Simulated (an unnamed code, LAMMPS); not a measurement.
# Ionic liquid triethylsulfonium Cl- at 400 K (115 atoms): cheaper and dearer calculations compared

Aim: see how far forces, energy, pressure and gap of ionic liquid triethylsulfonium Cl- at 400 K (115 atoms) move when the settings change, and what each change costs. A setting counts as converged where the r.m.s. difference of forces stays under 1 % of the r.m.s. force.

Method: Kohn-Sham DFT, PBE+D4, PAW (set soft_2), plane waves, in the unnamed code.

### Step 1. The structure

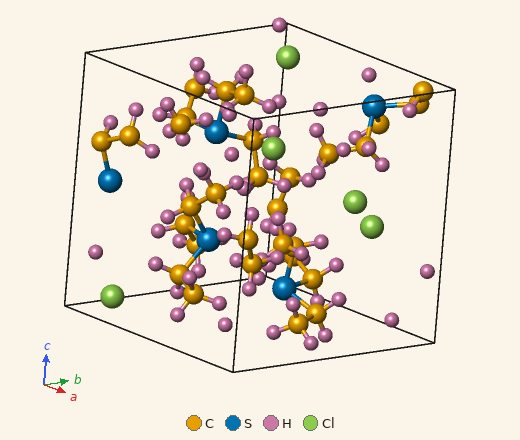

The starting structure, seen slightly off an axis (carbon orange, sulfur blue, hydrogen pink, chlorine green). Bonds to atoms that aren't drawn are left out. Some periodic images of atoms are drawn too.

The cell holds 115 atoms: 30 C, 5 S, 75 H and 5 Cl. Its edges and angles: a = 10.614 Å, b = 10.614 Å, c = 10.614 Å, α = 90.0°, β = 90.0°, γ = 90.0°. 5 triethylsulfonium, 5 Cl- placed at random, at 1.07 g/cm³; overlaps pushed apart, then 10 ps at 700 K with Joung-Cheatham ions (J. Phys. Chem. B 112, 9020 (2008)); MMFF94 bonds, angles, torsions, charges and radii (Halgren, J. Comput. Chem. 17, 490 (1996)) in harmonic and 12-6 forms; charges of ions scaled by 0.8. Snapshot after 30 ps at 400 K and fixed volume.

What the set-up can't give: The network of contacts between molecules at the start is that of the classical potential that made the cell, and needn't be the one that DFT or experiment would give. The density was typed from a rule of thumb and may lie off the real one at this temperature. Only the Γ point is sampled in the main run, in a cell whose shortest periodic width is 11 Å.

### Step 2. Making the structure

A classical potential makes the cell.

This step: classical MD, Joung-Cheatham ions (J. Phys. Chem. B 112, 9020 (2008)); MMFF94 bonds, angles, torsions, charges and radii (Halgren, J. Comput. Chem. 17, 490 (1996)) in harmonic and 12-6 forms; charges of ions scaled by 0.8 (LAMMPS 22 Jul 2025 - Update 4).

in.lmp

```
# ionic liquid triethylsulfonium Cl-
units real
atom_style full
boundary p p p
bond_style harmonic
angle_style harmonic
dihedral_style opls
improper_style harmonic
special_bonds lj 0 0 0.5 coul 0 0 0.75
read_data data.lmp
neigh_modify delay 0 every 1 check yes one 4000
comm_modify cutoff 12.0
timestep 0.5
thermo_style custom step time temp pe press density
thermo_modify norm yes
# push overlapping molecules apart
pair_style soft 2.6
pair_coeff * * 0.0
variable a equal ramp(1,60)
fix ad all adapt 1 pair soft a * * v_a
velocity all create 700 533561 mom yes dist gaussian
fix lim all nve/limit 0.03
fix lan all langevin 700 700 50 533562 zero yes
thermo 1000
run 3000 post no
unfix ad
pair_style lj/cut/coul/long 9.0
pair_modify mix arithmetic tail yes
pair_coeff 1 1 0.0678 3.3680   # C
pair_coeff 2 2 0.2681 3.6400   # S
pair_coeff 3 3 0.0216 2.5400   # H
pair_coeff 4 4 0.0128 4.8305   # Cl
kspace_style pppm 1.0e-4
thermo 100
# [... 16 lines left out ...]
compute msd all msd com yes
thermo 7500
fix md all nvt temp 400 400 100
run 30000 post no
print "== T400: mean square displacement over the hold $(c_msd[4]:%.2f) A^2"
unfix md
uncompute msd
write_dump all custom T400.dump id type xs ys zs modify sort id
```

Launch:

```console
lmp -in in.lmp -log none -nocite
```

Numbers of over 12 decimals in the logs are rounded to 6 here.

Output:

```text
LAMMPS (22 Jul 2025 - Update 4)
Reading data file ...
  orthogonal box = (0 0 0) to (10.61446 10.61446 10.61446)
  115 atoms
  orthogonal box = (0 0 0) to (10.61446 10.61446 10.61446)
  105 bonds
  195 angles
  225 dihedrals
WARNING: Bond/angle/dihedral extent > half of periodic box length
   Step          Time           Temp          PotEng         Press         Density
         0   0              700            0.29855027     9323.3708      1.0740004
      1000   500            553.09243      2.3037608      35176.772      1.0740004
      2000   1000           585.94514      2.0529031      36481.782      1.0740004
      3000   1500           567.08824      2.1648095      26171.197      1.0740004
WARNING: Bond/angle/dihedral extent > half of periodic box length
PPPM initialization ...
WARNING: System is not charge neutral, net charge = -0.0003
[... 33 lines left out ...]
WARNING: Bond/angle/dihedral extent > half of periodic box length
   Step          Time           Temp          PotEng         Press         Density
[... 4 lines left out ...]
WARNING: Bond/angle/dihedral extent > half of periodic box length
WARNING: Bond/angle/dihedral extent > half of periodic box length
   Step          Time           Temp          PotEng         Press         Density
[... 2 lines left out ...]
     30000   29000          419.04217     -1.2583638      6196.011       1.0740004
     37500   36500          401.5051      -1.1979149      3221.0792      1.0740004
     45000   44000          370.1088      -1.0733127      21111.697      1.0740004
     47000   46000          397.88815     -1.1690452      5070.1304      1.0740004
WARNING: Bond/angle/dihedral extent > half of periodic box length
== T400: mean square displacement over the hold 4.63 A^2
```

The input also reads data.lmp (atoms, bonds and types; not printed here).

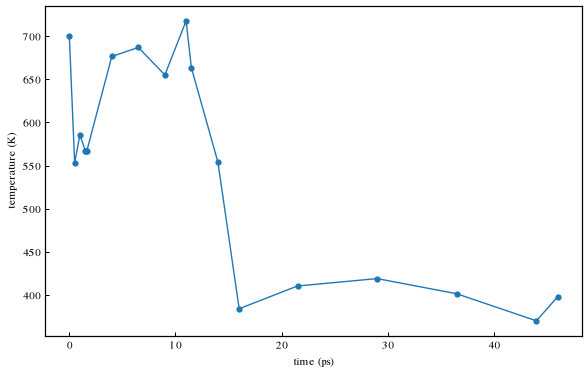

Temperature, plotted against time.

### Step 3. Plane-wave single point

This run is the reference for what follows, at a cutoff of 420 eV.

input.yaml

```yaml
crystal:
  lattice:
    - [10.61446, 0.0, 0.0]
    - [0.0, 10.61446, 0.0]
    - [0.0, 0.0, 10.61446]
  atoms:
    - { symbol: C, position: [0.44482, 0.42683, 0.90034] }
    - { symbol: C, position: [0.30565, 0.45746, 0.87493] }
    - { symbol: S, position: [0.27702, 0.44918, 0.7072] }
    - { symbol: C, position: [0.09653, 0.44823, 0.71569] }
    - { symbol: C, position: [0.02634, 0.54088, 0.8019] }
    - { symbol: C, position: [0.3018, 0.61534, 0.6609] }
    - { symbol: C, position: [0.32968, 0.63017, 0.52272] }
    - { symbol: H, position: [0.46537, 0.40834, 0.0003] }
    - { symbol: H, position: [0.51192, 0.49873, 0.86401] }
    - { symbol: H, position: [0.45614, 0.33699, 0.85758] }
    - { symbol: H, position: [0.28549, 0.54725, 0.91654] }
    - { symbol: H, position: [0.24709, 0.38448, 0.92129] }
    - { symbol: H, position: [0.05307, 0.35272, 0.72841] }
    - { symbol: H, position: [0.05634, 0.47611, 0.61853] }
    - { symbol: H, position: [0.03474, 0.63697, 0.77691] }
    - { symbol: H, position: [0.04244, 0.52858, 0.90324] }
    - { symbol: H, position: [0.92804, 0.52565, 0.79927] }
    - { symbol: H, position: [0.22882, 0.68174, 0.69636] }
    - { symbol: H, position: [0.38371, 0.642, 0.71101] }
    - { symbol: H, position: [0.4062, 0.69852, 0.50104] }
    - { symbol: H, position: [0.24618, 0.65308, 0.4696] }
    - { symbol: H, position: [0.36528, 0.53413, 0.49707] }
    - { symbol: C, position: [0.68826, 0.47132, 0.36884] }
    - { symbol: C, position: [0.62515, 0.58252, 0.32928] }
    - { symbol: S, position: [0.598, 0.57494, 0.15944] }
    - { symbol: C, position: [0.56139, 0.74492, 0.16662] }
    - { symbol: C, position: [0.42649, 0.75856, 0.22027] }
    - { symbol: C, position: [0.75976, 0.60454, 0.09867] }
    - { symbol: C, position: [0.81532, 0.4694, 0.08927] }
    - { symbol: H, position: [0.66442, 0.39012, 0.31152] }
    - { symbol: H, position: [0.79014, 0.4789, 0.35805] }
    - { symbol: H, position: [0.66336, 0.4576, 0.46589] }
    - { symbol: H, position: [0.52459, 0.57326, 0.37585] }
    - { symbol: H, position: [0.67696, 0.67148, 0.35256] }
    - { symbol: H, position: [0.62514, 0.80183, 0.23228] }
    - { symbol: H, position: [0.56254, 0.77707, 0.07484] }
    - { symbol: H, position: [0.38187, 0.84462, 0.18747] }
    - { symbol: H, position: [0.36958, 0.6867, 0.17803] }
    - { symbol: H, position: [0.41196, 0.73584, 0.32352] }
    - { symbol: H, position: [0.76372, 0.65461, 0.00876] }
    - { symbol: H, position: [0.81965, 0.65934, 0.16438] }
    - { symbol: H, position: [0.89758, 0.47, 0.03391] }
    - { symbol: H, position: [0.83152, 0.42144, 0.17559] }
    - { symbol: H, position: [0.73918, 0.41594, 0.0412] }
    - { symbol: C, position: [0.5232, 0.0513, 0.84869] }
    - { symbol: C, position: [0.6044, 0.97639, 0.76406] }
    - { symbol: S, position: [0.69686, 0.86391, 0.87007] }
    - { symbol: C, position: [0.82362, 0.97647, 0.90158] }
    - { symbol: C, position: [0.92249, 0.90619, 0.98415] }
    - { symbol: C, position: [0.76662, 0.77795, 0.73969] }
    - { symbol: C, position: [0.66629, 0.6835, 0.69588] }
    - { symbol: H, position: [0.43804, 0.07392, 0.79694] }
    - { symbol: H, position: [0.50017, 0.99649, 0.92763] }
    - { symbol: H, position: [0.56892, 0.13667, 0.86804] }
    - { symbol: H, position: [0.54708, 0.91575, 0.70096] }
    - { symbol: H, position: [0.67445, 0.03728, 0.70993] }
    - { symbol: H, position: [0.79291, 0.05577, 0.95742] }
    - { symbol: H, position: [0.86679, 0.01998, 0.82386] }
    - { symbol: H, position: [0.00644, 0.95659, 0.99963] }
    - { symbol: H, position: [0.89175, 0.87048, 0.07757] }
    - { symbol: H, position: [0.94666, 0.82668, 0.92389] }
    - { symbol: H, position: [0.79135, 0.84565, 0.66711] }
    - { symbol: H, position: [0.8496, 0.72087, 0.7606] }
    - { symbol: H, position: [0.62734, 0.64541, 0.78308] }
    - { symbol: H, position: [0.70408, 0.60434, 0.64048] }
    - { symbol: H, position: [0.58754, 0.72953, 0.64614] }
    - { symbol: C, position: [0.08537, 0.95392, 0.29578] }
    - { symbol: C, position: [0.12439, 0.97124, 0.42631] }
    - { symbol: S, position: [0.07273, 0.11331, 0.50047] }
    - { symbol: C, position: [0.89297, 0.11404, 0.48271] }
    - { symbol: C, position: [0.84439, 0.18807, 0.3649] }
    - { symbol: C, position: [0.06949, 0.05714, 0.66092] }
    - { symbol: C, position: [0.20449, 0.07782, 0.71529] }
    - { symbol: H, position: [0.11209, 0.03603, 0.2372] }
    - { symbol: H, position: [0.98707, 0.9456, 0.28568] }
    - { symbol: H, position: [0.13112, 0.8709, 0.24906] }
    - { symbol: H, position: [0.22565, 0.97816, 0.44224] }
    - { symbol: H, position: [0.09127, 0.89217, 0.48459] }
    [... 31 atom lines left out ...]
    - { symbol: H, position: [0.19626, 0.58943, 0.25195] }
    - { symbol: Cl, position: [0.95719, 0.67527, 0.48533] }
    - { symbol: Cl, position: [0.24374, 0.80598, 0.95196] }
    - { symbol: Cl, position: [0.02897, 0.21076, 0.01988] }
    - { symbol: Cl, position: [0.52929, 0.95428, 0.43846] }
    - { symbol: Cl, position: [0.73948, 0.33851, 0.77628] }
kpoints:
  mp_grid: { grid: [1, 1, 1] }
hamiltonian:
  xc: pbe
  dispersion: d4
scf:
  occupations: { method: fermi_dirac, width: 0.025 }
output:
  forces: true
  stress: true
  populations: true
  dos:
    method: { smearing: { sigma: 0.08 } }
    de: 0.1
    projected: { site_lists: { C: [C], Cl: [Cl], H: [H], S: [S] } }
  eigenvalues: true
  write_density: true
  write_potential: true
  volumetric_format: npy
  elf: true
```

Launch:

```console
dft run input.yaml --threads 4 --pin off --max-ram 8192MiB --backend cpu --events-out ev --progress --plain --runs-dir out
```

Output:

```text
Engine: dft, x86_64-unknown-linux-gnu
Pseudopotentials: kind: paw
Pseudopotential: C, paw, valence charge 4, recommended cutoff 420 eV (normal), C.paw
Pseudopotential: S, paw, valence charge 6, recommended cutoff 420 eV (normal), S.paw
Pseudopotential: H, paw, valence charge 1, recommended cutoff 420 eV (normal), H.paw
Pseudopotential: Cl, paw, valence charge 7, recommended cutoff 420 eV (normal), Cl.paw
[... 5 lines on functional and potentials left out ...]
Crystal: 115 atoms, lattice volume = 1195.897 Å³
Basis set: ecut = 420 eV, 23439 PW (Γ), exchange–correlation on 144×144×144 points (8 copies of the dense FFT grid, shifted against one another)
Bands: 245, of which v1, the nominal top of the filled ones, is band 130 counted from 1 (129 counted from 0)
Symmetry: 1 space group operations
Space group: P1 (ITA 1), of the structure as read, at distance tolerance 1.1e-4 Å
k-points: 1
[... 9 lines on functional and potentials left out ...]
Initial density: superposition of atomic densities (neutral atoms: chi_scale 0, normalization atom), corrected by the library's trained network
Initial wavefunctions: pseudopotential atomic-orbital guess
Functional: x = pbe(κ = 0.804, μ = 0.219515), c = pbe(β = 0.066725)
SCF iter   1: F=—  HF=-18645.769021 eV  |F-HF|=—  |Δ(HF+E_count)|=         —  Δρ=4.97e-3  dr2=1.09e0  ethr=1.77e-3  ⟨swp⟩=5.0  Hψ=1021  notcnv=0  defer=86
preconditioner: auto → Resta (q_TF=auto, 2.116 Å⁻¹)  ε∞=2.4  [insulator: Δε(μ)=2.444 eV  Ē_g=14.603 eV  σ=0.025 eV  W_gap=1.00  n_scr=178 (ndim 8)  ℏωp=17.3 eV  f_vac=0.136  D(μ)=0.00/eV (n_scr^D=0)  ε∞_Penn≈2.4]
SCF iter   2: F=—  HF=-18645.451135 eV  |F-HF|=—  |Δ(HF+E_count)|=   3.18e-1  Δρ=2.57e-3  dr2=1.65e-1  ethr=4.18e-4  ⟨swp⟩=2.0  Hψ=299  notcnv=0  defer=107
SCF iter   3: F=—  HF=-18645.404903 eV  |F-HF|=—  |Δ(HF+E_count)|=   4.62e-2  Δρ=1.03e-3  dr2=2.53e-2  ethr=6.36e-5  ⟨swp⟩=3.0  Hψ=205  notcnv=0  defer=107
SCF iter   4: F=—  HF=-18645.400602 eV  |F-HF|=—  |Δ(HF+E_count)|=   4.30e-3  Δρ=4.31e-4  dr2=3.05e-3  ethr=9.72e-6  ⟨swp⟩=2.0  Hψ=380  notcnv=0  defer=107
SCF iter   5: F=—  HF=-18645.400427 eV  |F-HF|=—  |Δ(HF+E_count)|=   1.75e-4  Δρ=1.42e-4  dr2=3.27e-4  ethr=1.17e-6  ⟨swp⟩=2.0  Hψ=267  notcnv=0  defer=107
SCF iter   6: F=—  HF=-18645.400547 eV  |F-HF|=—  |Δ(HF+E_count)|=   1.20e-4  Δρ=3.57e-5  dr2=1.80e-5  ethr=1.26e-7  ⟨swp⟩=2.0  Hψ=267  notcnv=0  defer=107
SCF iter   7: F=—  HF=-18645.401576 eV  |F-HF|=—  |Δ(HF+E_count)|=   1.03e-3  Δρ=1.31e-5  dr2=2.92e-6  ethr=6.92e-9  ⟨swp⟩=2.0  Hψ=268  notcnv=0  defer=107
SCF iter   8: F=—  HF=-18645.401577 eV  |F-HF|=—  |Δ(HF+E_count)|=   7.66e-7  Δρ=3.90e-6  dr2=2.46e-7  ethr=1.12e-9  ⟨swp⟩=2.0  Hψ=263  notcnv=0  defer=107
SCF iter   9: F=-18645.401577 eV  HF=-18645.401577 eV  |F-HF|=1.34e-8  |Δ(HF+E_count)|=   1.91e-7  Δρ=1.27e-6  dr2=2.64e-8  ethr=3.85e-11  ⟨swp⟩=20.0  Hψ=2183  notcnv=0
SCF 1 converged in 9 iterations: F = -18645.401577 eV  dr2 = 2.64e-8
  greatest PAW one-centre occupation: 0.904 electrons in one spin orbital (limit 2), on the Cl atom at site 112 (counted from 0), in its partial waves of l = 0
WARN: The input density's exchange-correlation potential varies sharply where the density is thin. Do not read a vacuum level from v_tot or v_xc, or from such a field of the output density. On a cell that repeats whose density bears no net charge and no dipole along the vacuum's axis use v_es (v_loc + v_h of the components); [...]
SCF converged after 9 iterations
Free energy (F): -18645.401577 eV
Harris-Foulkes:  -18645.401577 eV  (|F-HF|=1.34e-8)
Internal energy: -18645.401577 eV  (E = F + TS)
E sigma→0 (E₀):  -18645.401577 eV
Fermi energy:    1.573772 eV
--- Per-component energies (eV) ---
  E_band       = -1758.539121
  E_kinetic    = 5114.226193
  E_local      = -12808.904420  (includes V_loc(G=0)·N_el)
  E_nonlocal   = 1227.059940
  E_hartree    = 4341.157762
  E_xc         = -3141.033437
  E_vxc        = -3705.450671  (∫ρ·V_xc dr)
  E_paw        = -9321.926071  (= ΣΔE_a)
  E_vpaw       = -267.684958  (= ΣTr[D̂ρ^β])
  E_aug_tail   = -0.101993  (compensation charges beyond the density's cutoff)
  E_ewald      = -4049.778208
  E_disp       = -6.101343  (pairwise vdW)
  E_smearing   = -0.000000  (= −TS)
  E_closure    = 0.000000  (closes the sum)
  Σ components = -18645.401577   (vs F -18645.401577, Δ=0.00e0)
--- Forces (eV/Å), atoms counted from 1 ---
  atom   1  C     -0.38500996     0.43423292     0.00189637
  atom   2  C      1.19002278    -0.86543763     1.07747852
  atom   3  S     -2.84253043     1.42430871     1.09688934
  atom   4  C     -2.15429357     0.28754911    -1.59913061
  atom   5  C      1.53857652    -0.79146611     1.14621500
  atom   6  C     -0.55242462     0.73378911     0.04839154
  atom   7  C      0.72308123    -1.15245092    -0.21757814
  atom   8  H     -0.30311481     0.43095668    -0.10540128
  atom   9  H     -0.31008041    -0.63547385     0.08248468
  atom  10  H      1.07409723    -0.88307353    -0.69391906
  atom  11  H     -0.80060037     1.15871430    -0.22571984
  atom  12  H     -0.21224688     0.10599853    -0.45849737
  atom  13  H      1.11182615     0.26816993     0.34523754
  atom  14  H      1.17486119    -0.20490019     0.72507128
[...]
atom 114  Cl    -0.04944995     0.19452088     0.07475127
  atom 115  Cl    -0.08176955    -0.14963130    -0.22977541
  max |Σ_I F_I| component: 4.35e-5 eV/Å
--- Stress (GPa, compression-positive) ---
        0.576566      -1.463123       0.837543
       -1.463122       0.216888       0.345671
        0.837543       0.345671       0.819925
  P = ⅓ Tr σ = 0.5378 GPa (5.378 kbar)
--- Band table (eV) ---
  k-point 0: bands = ["-17.5670", "-17.4758", "-17.3284", "-17.1914", [... 229 levels ...], "10.5886", "10.6398", "10.7120", "10.7981", "10.8395", "10.8575", "10.9077", "10.9853", "11.0467", "11.0781", "11.1533", "11.1652"]
--- Löwdin populations: 115 sites ---
  site symbol       q [e]
     0      C      4.4374
     1      C      4.3707
     2      S      5.2705
[...]
114     Cl      7.7995
  spilling = 0.013156 (of n_electrons = 260.000000)
```

The job ended after 4.5 s (4 threads of AMD EPYC 9R45, shared host; peak memory 1.3 GiB).

In the SCF lines HF is the Harris–Foulkes energy and dr2 the Hartree energy of the density residual, in eV; the loop may stop once dr2 is under the threshold and the program's other checks hold. Hψ counts applications of the Hamiltonian.

The program notes that the exchange-correlation potential is rough where the density is thin.

Read from the output:

- free energy: -18645.4016 eV
- free energy per atom: -162.1339 eV/atom
- SCF cycles: 9
- pressure: 0.5378 GPa
- r.m.s. force component: 0.9243 eV/Å
- longest force: 4.755 eV/Å
- Fermi energy: 1.574 eV
- gap (highest filled to lowest empty level): 1.562 eV
- spilling of the projection: 0.01316

The r.m.s. force component of 0.92 eV/Å and the pressure of 0.54 GPa set the scale for the differences below.

### Step 4. Dispersion D3(BJ)+ATM

One dispersion term is swapped for another; the reference holds D4. Such a term doesn't depend on the density, so the levels stay.

This step: Kohn-Sham DFT, PBE+D3(BJ) with three-body term, PAW (set soft_2), plane waves (unnamed code).

input.yaml, the sections that differ from step 3:

```yaml
hamiltonian:
  xc: pbe
  dispersion: d3bjatm
output:
  forces: true
  stress: true
  populations: true
  dos:
    method: { smearing: { sigma: 0.15 } }
    de: 0.1
    projected: { site_lists: { C: [C], Cl: [Cl], H: [H], S: [S] } }
  eigenvalues: true
# crystal, kpoints, scf: as in step 3
```

Output:

```text
[...]
Crystal: 115 atoms, lattice volume = 1195.897 Å³
Basis set: ecut = 420 eV, 23439 PW (Γ), exchange–correlation on 144×144×144 points (8 copies of the dense FFT grid, shifted against one another)
Bands: 245, of which v1, the nominal top of the filled ones, is band 130 counted from 1 (129 counted from 0)
Symmetry: 1 space group operations
[...]
k-points: 1
[...]
SCF iter   1: F=—  HF=-18646.149745 eV  |F-HF|=—  |Δ(HF+E_count)|=         —  Δρ=4.97e-3  dr2=1.09e0  ethr=1.77e-3  ⟨swp⟩=5.0  Hψ=1021  notcnv=0  defer=86
[...]
SCF iter   8: F=—  HF=-18645.782300 eV  |F-HF|=—  |Δ(HF+E_count)|=   7.66e-7  Δρ=3.90e-6  dr2=2.46e-7  ethr=1.12e-9  ⟨swp⟩=2.0  Hψ=263  notcnv=0  defer=107
SCF iter   9: F=-18645.782300 eV  HF=-18645.782300 eV  |F-HF|=1.35e-8  |Δ(HF+E_count)|=   1.91e-7  Δρ=1.27e-6  dr2=2.64e-8  ethr=3.85e-11  ⟨swp⟩=15.0  Hψ=1646  notcnv=0
SCF 1 converged in 9 iterations: F = -18645.782300 eV  dr2 = 2.64e-8
[...]
SCF converged after 9 iterations
Free energy (F): -18645.782300 eV
[...]
Internal energy: -18645.782300 eV  (E = F + TS)
E sigma→0 (E₀):  -18645.782300 eV
Fermi energy:    1.573772 eV
[...]
Σ components = -18645.782300   (vs F -18645.782300, Δ=0.00e0)
--- Forces (eV/Å), atoms counted from 1 ---
  atom   1  C     -0.38028357     0.42984416     0.00431548
  atom   2  C      1.18810816    -0.86505226     1.08108176
  atom   3  S     -2.84123681     1.42553428     1.09913499
  atom   4  C     -2.15807704     0.28795817    -1.59815950
[...]
atom 115  Cl    -0.08453875    -0.14895087    -0.23105182
  max |Σ_I F_I| component: 4.05e-5 eV/Å
--- Stress (GPa, compression-positive) ---
        0.525193      -1.461010       0.838195
       -1.461009       0.170170       0.345118
        0.838195       0.345118       0.769218
  P = ⅓ Tr σ = 0.4882 GPa (4.882 kbar)
--- Band table (eV) ---
[...]
--- Löwdin populations: 115 sites ---
  site symbol       q [e]
     0      C      4.4374
     1      C      4.3707
     2      S      5.2705
[...]
114     Cl      7.7995
  spilling = 0.013156 (of n_electrons = 260.000000)
```

Elapsed: 4.2 s, on 4 threads; peak memory 1.3 GiB; 16 s of CPU time.

Forces differ from the reference by 2.6 meV/Å r.m.s., 0.29 % of their size; the pressure by -0.050 GPa.

(Part 1 of 4 ends here.)

[Logs are printed without paths, hosts, clocks, repeated set-up lines and the standing remarks that a program may print on its own settings, such as how far it seeks lower states.]

[Hosts, paths, dates, database ids (printed as entryN), source tags and the programs' standing remarks are cut or masked in the printed files.]

[The MMFF94 radii named for the starting cell were scaled by 0.96; in molecules described by MMFF94, hydrogen bound to N, O or S took a small fixed 12-6 site in their place.]
